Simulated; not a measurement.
# Spin–orbit coupling in the absorption of ZnInGaO₄

ZnInGaO₄ in the trigonal space group R3m, with a = 3.361 Å and c = 26.140 Å. Both runs use PBE on 8 × 8 × 8 k-points, for independent particles; one adds spin–orbit coupling. The plot shows ε₂ for a field along the optic axis.

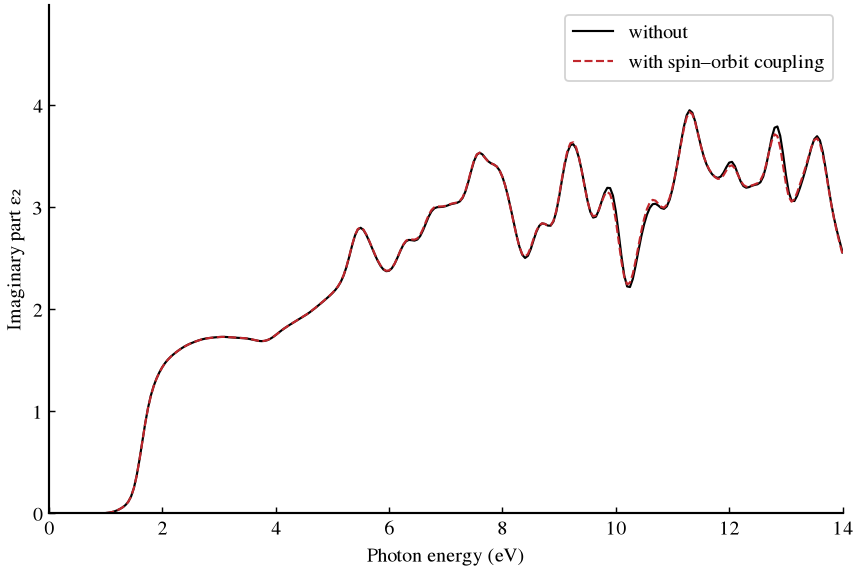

| run | smallest vertical gap (eV) | ε∞, field along the optic axis |
| --- | --- | --- |
| without | 1.07 | 4.86 |
| with spin–orbit coupling | 1.05 | 4.86 |

The coupling changes the smallest vertical gap by −0.02 eV. In the range drawn the two curves lie at most 3 % of the tallest peak apart. Small bumps can be left over from the k-mesh. Excitons are missing, so measured absorption is stronger near its onset. Local fields are left out. PBE as a rule gives too small a gap.

The structure is taken as given: this run doesn't tell whether it is the form that the compound takes at room conditions.

Unless a measurement is named, the values are calculated.

Wall times of the underlying runs (SCF and optical response, ZnInGaO4, 7 atoms, k-mesh 8×8×8, cutoff 420 eV, dense mesh 8×8×8), all on 4 threads of Arm Neoverse V1, shared host:

| level | wall time |
| --- | --- |
| PBE | 75 s |
| PBE, spin-orbit | 15 min |
